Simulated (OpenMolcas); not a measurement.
# Au³⁺ among point charges: CASSCF and CASPT2 levels and susceptibility

Aim: the splitting of the states of Au³⁺ in the field of 5 point charges, its lowest levels with spin-orbit coupling and its magnetic susceptibility.

The numbers are computed with OpenMolcas 26.06 (state-averaged CASSCF and CASPT2, spin-orbit coupling by RASSI with atomic mean-field integrals), except any that are marked as measured or tabulated.

## (1) What is computed

| Quantity | Value |
| --- | --- |
| Species | Au³⁺ (gold, Z = 79, 76 electrons) |
| Basis | ANO-RCC-VDZP [7s6p4d2f], 59 functions |
| Scalar Hamiltonian | DKH2, point nucleus |
| Inactive shells | 1s 2s 2p 3s 3p 3d 4s 4p 4d 4f 5s 5p |
| Active space | 8 electrons in 5 orbitals (5d) |
| Some configurations of this space | 5d⁸ |
| Orbitals | optimised for each spin and parity, averaged over all roots |

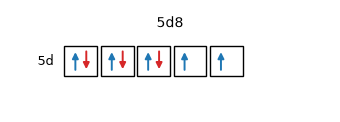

Outer shells as boxes.

The ion sits among 5 point charges of -1 e arranged as a trigonal bipyramid (D3h), 1.81 Å from the ion, with the axial distance 1.919 Å.

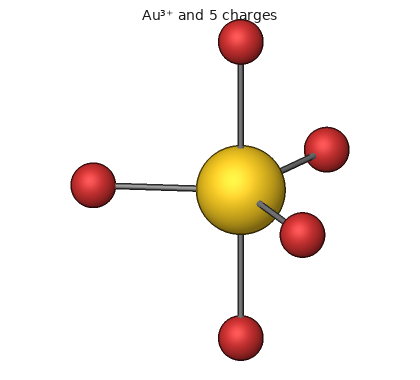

The ion and the point charges (red).

The work runs as a chain of OpenMolcas steps in one folder; each step below is one input file. Labels, J, g values, rates, χT and fits are worked out afterwards by a script from the matrices that RASSI stores.

## (2) Basis and integrals

a.inp reads:

```
&GATEWAY
Coord
1

Au 0.0 0.0 0.0
Basis=ANO-RCC-VDZP
Group=NoSym
NoMove
AngMom=0.0 0.0 0.0
AMFI
XField
5 Angstrom 0
1.810000 0.000000 0.000000 -1.000000
-0.905000 1.567506 0.000000 -1.000000
-0.905000 -1.567506 0.000000 -1.000000
0.000000 0.000000 1.918600 -1.000000
0.000000 0.000000 -1.918600 -1.000000
&SEWARD
```

The log of the run:

```text
Basis set label: AU.ANO-RCC...7S6P4D2F.

      Electronic valence basis set:
      ------------------
      Associated Effective Charge  79.000000 au
      Associated Actual Charge     79.000000 au
      Nuclear Model: Point charge

      Shell  nPrim  nBasis  Cartesian Spherical Contaminant
         s      24       7        X
         p      21       6        X
         d      15       4                 X
         f      11       2                 X
                  Relativistic Douglas-Kroll-Hess integrals:
                    - DKH order of Hamiltonian: 2
                    - DKH order of Properties : 0
                  Atomic mean-field integrals
```

## (3) Reference wave functions, triplets, 10 roots

a.inp reads:

```
&RASSCF
FileOrb=start.orb
Symmetry=1
Spin=3
nActEl=8 0 0
Inactive=34
Ras2=5
CIRoot=10 10 1
SDav=10
CIMx=300
Iter=120 100
PrWF=0.3
OrbListing=Nothing
MaxOrb=0
>>> COPY $Project.JobIph JOB001
```

start.orb holds the contracted functions of the basis, ordered by shell, or the orbitals of the step before.

The log of the run, shortened:

```text
[...]
      Number of active orbitals                  5
[...]
      Spin quantum number                      1.0
[...]
      Active orbitals                            5
[...]
      Number of CSFs                            10
      Number of root(s) required                10
[...]
      Convergence after  9 iterations
[...]
      Natural orbitals and occupation numbers for root  1
      sym 1:   2.000000   2.000000   1.000000   2.000000   1.000000
      Natural orbitals and occupation numbers for root  2
      sym 1:   1.000000   2.000000   1.000000   2.000000   2.000000
      Natural orbitals and occupation numbers for root  3
      sym 1:   1.780723   1.219277   1.219277   1.780723   2.000000
::    RASSCF root number  1 Total energy: -18995.81156142
::    RASSCF root number  2 Total energy: -18995.81156141
::    RASSCF root number  3 Total energy: -18995.79386245
[...]
::    RASSCF root number  7 Total energy: -18995.78036529
::    RASSCF root number  8 Total energy: -18995.73166086
::    RASSCF root number  9 Total energy: -18995.73166086
::    RASSCF root number 10 Total energy: -18995.72505014
```

## (4) CASSCF: singlets, 15 roots

a.inp reads:

```
&RASSCF
FileOrb=start.orb
Symmetry=1
Spin=1
nActEl=8 0 0
Inactive=34
Ras2=5
CIRoot=15 15 1
SDav=15
CIMx=300
Iter=120 100
PrWF=0.3
OrbListing=Nothing
MaxOrb=0
>>> COPY $Project.JobIph JOB002
```

The log of the run, shortened:

```text
[...]
      Number of active orbitals                  5
[...]
      Spin quantum number                      0.0
[...]
      Active orbitals                            5
[...]
      Number of CSFs                            15
      Number of root(s) required                15
[...]
      Convergence after  7 iterations
[...]
      Natural orbitals and occupation numbers for root  1
      sym 1:   1.997487   1.724123   0.556779   1.997487   1.724123
      Natural orbitals and occupation numbers for root  2
      sym 1:   1.999956   1.111239   1.098706   1.895050   1.895050
      Natural orbitals and occupation numbers for root  3
      sym 1:   1.104949   2.000000   1.104952   1.895050   1.895050
::    RASSCF root number  1 Total energy: -18995.75749532
::    RASSCF root number  2 Total energy: -18995.74656322
::    RASSCF root number  3 Total energy: -18995.74656322
[...]
::    RASSCF root number 12 Total energy: -18995.70087743
::    RASSCF root number 13 Total energy: -18995.70009062
::    RASSCF root number 14 Total energy: -18995.69979736
::    RASSCF root number 15 Total energy: -18995.57921552
```

## (5) State interaction with spin-orbit coupling

a.inp reads:

```
&RASSI
NrOfJobIphs=2 10 15
1 2 3 4 5 6 7 8 9 10
1 2 3 4 5 6 7 8 9 10 11 12 13 14 15
IphNames
JOB001
JOB002
EJob
SpinOrbit
DIPRint=1.0
SOCoupling=1000.0
Subsets=2
Property=9
'ANGMOM' 1 'ANGMOM' 2 'ANGMOM' 3 'MLTPL  1' 1 'MLTPL  1' 2 'MLTPL  1' 3
'AMFI' 1 'AMFI' 2 'AMFI' 3
SOProperty=3
'ANGMOM' 1 'ANGMOM' 2 'ANGMOM' 3
```

The log of the run:

```text
SPIN-FREE ENERGIES:
  (Shifted by EMIN (a.u.) =     -18995.8115614151)

 SF State       Relative EMIN(au)   Rel lowest level(eV)    D:o, cm**(-1)      L_eff

     1             0.0000000000        0.0000000000              0.0000         3.0
     2             0.0000000005        0.0000000127              0.0001         3.0
     3             0.0176989606        0.4816132542           3884.4729         3.0
     4             0.0176989606        0.4816132542           3884.4729         3.0
     5             0.0275611053        0.7499758824           6048.9634         3.0
     6             0.0276842117        0.7533257767           6075.9822         3.0
     7             0.0311961258        0.8488898280           6846.7582         3.0
    11             0.0540660972        1.4712134550          11866.1368         2.6
    12             0.0649981973        1.7686910522          14265.4554         2.4
    13             0.0649981973        1.7686910522          14265.4554         2.4
    14             0.0760217875        2.0686582236          16684.8538         2.4
    15             0.0760217875        2.0686582236          16684.8538         2.4
     8             0.0799005589        2.1742049685          17536.1457         1.1
     9             0.0799005589        2.1742049685          17536.1457         1.1
    10             0.0865112769        2.3540917709          18987.0306         1.0
    16             0.0980302537        2.6675390984          21515.1538         3.8
    17             0.0980302537        2.6675390984          21515.1538         3.8
    18             0.1003609814        2.7309614284          22026.6894         3.6
    19             0.1049974702        2.8571267177          23044.2811         4.0
    20             0.1049974702        2.8571267177          23044.2811         4.0
    21             0.1106839876        3.0118647369          24292.3274         3.8
    22             0.1106839876        3.0118647369          24292.3274         3.8
    23             0.1114707949        3.0332748564          24465.0116         4.0
    24             0.1117640580        3.0412549498          24529.3754         4.0
    25             0.2323458902        6.3224537604          50994.0286         0.2
     Dipole printing threshold changed to   1.00000000E+00

++ Dipole transition strengths (spin-free states):
   -----------------------------------------------
     for osc. strength at least  1.00000000E+00

  ( Max oscillator strength is only    4.4970430052933407E-005 )
--
Eigenvalues of complex Hamiltonian:
   -----------------------------------
  (Shifted by EMIN (a.u.) =     -18995.8115614151)

 SO State       Relative EMIN(au)   Rel lowest level(eV)    D:o, cm**(-1)     J-value

     1            -0.0399553956        0.0000000000              0.0000         2.8
     2            -0.0399488572        0.0001779191              1.4350         2.8
     3            -0.0359084861        0.1101220181            888.1940         3.5
     4            -0.0359084858        0.1101220269            888.1940         3.5
     5            -0.0268039083        0.3578702024           2886.4178         3.8
     6            -0.0268039083        0.3578702031           2886.4178         3.8
     7            -0.0226335225        0.4713521807           3801.7117         3.9
     8            -0.0177482772        0.6042864766           4873.8991         1.6
     9            -0.0177482772        0.6042864766           4873.8991         1.6
    10             0.0086895399        1.3236961296          10676.3293         2.2
    11             0.0088617869        1.3283832084          10714.1331         1.3
    12             0.0088617869        1.3283832103          10714.1331         1.3
    13             0.0154697417        1.5081948203          12164.4116         2.1
    14             0.0154697417        1.5081948189          12164.4116         2.1
    15             0.0305728097        1.9191702361          15479.1519         2.3
    16             0.0305728099        1.9191702418          15479.1519         2.3
    17             0.0309497097        1.9294262086          15561.8719         3.0
    18             0.0346766014        2.0308400989          16379.8300         2.6
    19             0.0346766014        2.0308400990          16379.8300         2.6
    20             0.0360745647        2.0688806180          16686.6475         1.4
    21             0.0361800490        2.0717509920          16709.7987         1.4
    22             0.0615001626        2.7607463822          22266.9212         1.8
    23             0.0615001626        2.7607463815          22266.9212         1.8
    24             0.0725450003        3.0612917265          24690.9829         1.0
    25             0.0725450007        3.0612917372          24690.9830         1.0
    26             0.0793581244        3.2466862770          26186.2908         0.8
    27             0.0809594376        3.2902602302          26537.7385         2.0
    28             0.0925068799        3.6044821418          29072.1091         3.5
    29             0.0931846569        3.6229253953          29220.8640         1.1
    30             0.0957968387        3.6940064812          29794.1716         1.5
    31             0.0957968387        3.6940064817          29794.1716         1.5
    32             0.1012112355        3.8413397246          30982.4943         3.5
    33             0.1012112355        3.8413397241          30982.4943         3.5
    34             0.1052620049        3.9515667751          31871.5354         3.1
    35             0.1052620050        3.9515667792          31871.5355         3.1
    36             0.1107036979        4.0996427858          33065.8490         1.6
    37             0.1107036979        4.0996427860          33065.8490         1.6
    38             0.1163889679        4.2543468646          34313.6216         2.8
    39             0.1166711473        4.2620253568          34375.5528         2.8
    40             0.1295692124        4.6129995883          37206.3509         2.4
    41             0.1327011079        4.6982228071          37893.7225         1.8
Weights of the five most important spin-orbit-free states for each spin-orbit state.

 SO State  Total energy (au)           Spin-free states, spin, and weights
 -------------------------------------------------------------------------------------------------------
    1        -0.039955       1 1.0  0.4226    2 1.0  0.4226    5 1.0  0.1249   24 0.0  0.0300    6 1.0  0.0000
    2        -0.039949       1 1.0  0.4227    2 1.0  0.4227    6 1.0  0.1245   23 0.0  0.0301    5 1.0  0.0000
    3        -0.035908       1 1.0  0.5496    3 1.0  0.1910    4 1.0  0.1910   22 0.0  0.0252   13 0.0  0.0136
    4        -0.035908       2 1.0  0.5496    3 1.0  0.1910    4 1.0  0.1910   21 0.0  0.0252   12 0.0  0.0136
    5        -0.026804       3 1.0  0.5090    7 1.0  0.2204    2 1.0  0.1089    1 1.0  0.1089   16 0.0  0.0297
    6        -0.026804       4 1.0  0.5090    7 1.0  0.2204    2 1.0  0.1089    1 1.0  0.1089   17 0.0  0.0297
    7        -0.022634       7 1.0  0.3725    4 1.0  0.2629    3 1.0  0.2629   11 0.0  0.0742   18 0.0  0.0197
    8        -0.017748       5 1.0  0.4790    6 1.0  0.4766   19 0.0  0.0222   20 0.0  0.0222   13 0.0  0.0000
    9        -0.017748       5 1.0  0.4790    6 1.0  0.4766   20 0.0  0.0222   19 0.0  0.0222   12 0.0  0.0000
   10         0.008690      11 0.0  0.4187    7 1.0  0.2785   10 1.0  0.1054   18 0.0  0.0694    8 1.0  0.0418
   11         0.008862      13 0.0  0.3820    1 1.0  0.1187    3 1.0  0.1095    4 1.0  0.1095    8 1.0  0.0975
   12         0.008862      12 0.0  0.3820    2 1.0  0.1187    3 1.0  0.1095    4 1.0  0.1095    9 1.0  0.0975
```

These steps took 5.2 s in all on 1 thread, shared host.

States without spin-orbit coupling:

| state | degeneracy | E (cm-1) | free-ion L (%) |
| --- | --- | --- | --- |
| 3E | 2 | 0 | F (100) |
| 3E | 2 | 3884 | F (97) |
| 3A1 | 1 | 6049 | F (100) |
| 3A2 | 1 | 6076 | F (100) |
| 3A2 | 1 | 6847 | F (99) |
| 1A1 | 1 | 11866 | D (76) |
| 1E | 2 | 14265 | D (86) |
| 1E | 2 | 16685 | D (86) |
| 3E | 2 | 17536 | P (97) |
| 3A2 | 1 | 18987 | P (99) |
| 1E | 2 | 21515 | G (86) |
| 1A1 | 1 | 22027 | G (75) |
| 1E | 2 | 23044 | G (100) |
| 1E | 2 | 24292 | G (86) |
| 1A1 | 1 | 24465 | G (100) |
| 1A2 | 1 | 24529 | G (100) |
| 1A1 | 1 | 50994 | S (99) |

With spin-orbit coupling:

```json
{"E (cm-1)": "0.0", "Degeneracy": "1", "Label": "A2", "2S+1": "3", "g": ""}
{"E (cm-1)": "1.4", "Degeneracy": "1", "Label": "A1", "2S+1": "3", "g": ""}
{"E (cm-1)": "888.2", "Degeneracy": "2", "Label": "E", "2S+1": "3", "g": "0.00 0.00 4.71"}
{"E (cm-1)": "2886", "Degeneracy": "2", "Label": "E", "2S+1": "3", "g": "0.00 0.00 2.00"}
{"E (cm-1)": "3802", "Degeneracy": "1", "Label": "A1", "2S+1": "3", "g": ""}
{"E (cm-1)": "4874", "Degeneracy": "2", "Label": "E", "2S+1": "3", "g": "0.00 0.00 9.90"}
{"E (cm-1)": "10676", "Degeneracy": "1", "Label": "A1", "2S+1": "3", "g": ""}
{"E (cm-1)": "10714", "Degeneracy": "2", "Label": "E", "2S+1": "3", "g": "0.00 0.00 4.71"}
{"E (cm-1)": "12164", "Degeneracy": "2", "Label": "E", "2S+1": "3", "g": "0.00 0.00 1.53"}
{"E (cm-1)": "15479", "Degeneracy": "2", "Label": "E", "2S+1": "3", "g": "0.00 0.00 4.21"}
{"E (cm-1)": "15562", "Degeneracy": "1", "Label": "A2", "2S+1": "3", "g": ""}
{"E (cm-1)": "16380", "Degeneracy": "2", "Label": "E", "2S+1": "3", "g": "0.00 0.00 2.63"}
{"E (cm-1)": "16687", "Degeneracy": "1", "Label": "A2", "2S+1": "3", "g": ""}
{"E (cm-1)": "16710", "Degeneracy": "1", "Label": "A1", "2S+1": "3", "g": ""}
{"E (cm-1)": "22267", "Degeneracy": "2", "Label": "E", "2S+1": "3", "g": "0.00 0.00 2.40"}
{"E (cm-1)": "24691", "Degeneracy": "2", "Label": "E", "2S+1": "3", "g": "0.00 0.00 4.38"}
{"E (cm-1)": "26186", "Degeneracy": "1", "Label": "A1", "2S+1": "3", "g": ""}
{"E (cm-1)": "26538", "Degeneracy": "1", "Label": "A1", "2S+1": "3", "g": ""}
{"E (cm-1)": "29072", "Degeneracy": "1", "Label": "A1", "2S+1": "1", "g": ""}
{"E (cm-1)": "29221", "Degeneracy": "1", "Label": "A2", "2S+1": "3", "g": ""}
{"E (cm-1)": "29794", "Degeneracy": "2", "Label": "E", "2S+1": "3", "g": "0.00 0.00 2.92"}
{"E (cm-1)": "30982", "Degeneracy": "2", "Label": "E", "2S+1": "1", "g": "0.00 0.00 2.32"}
{"E (cm-1)": "31872", "Degeneracy": "2", "Label": "E", "2S+1": "1", "g": "0.00 0.00 4.01"}
{"E (cm-1)": "33066", "Degeneracy": "2", "Label": "E", "2S+1": "1", "g": "0.00 0.00 8.04"}
```

Labels of spin-orbit levels are those of the rotation subgroup (D3 for D3h). Principal g values are given for doublets only; a zero marks a field direction without first-order Zeeman splitting.

Powder χT (cm³ K/mol): 1.70 at 2 K, 1.83 at 5 K, 1.86 at 10 K, 1.89 at 20 K, 1.96 at 50 K, 2.07 at 100 K, 2.19 at 150 K, 2.30 at 200 K, 2.41 at 250 K, 2.51 at 300 K.

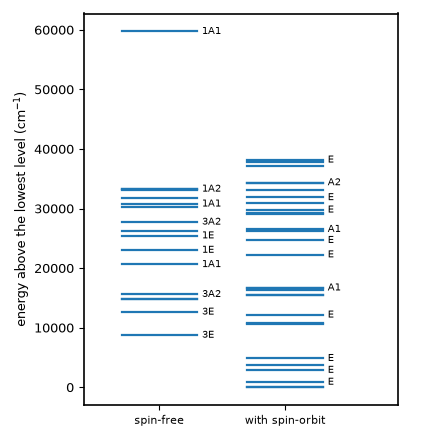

The states in the field without (left) and with (right) spin-orbit coupling.

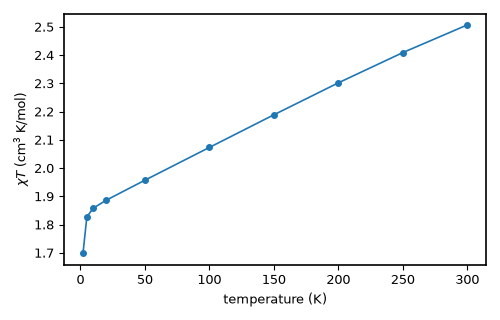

χT against temperature.

(Part 1 of 2 ends here.)
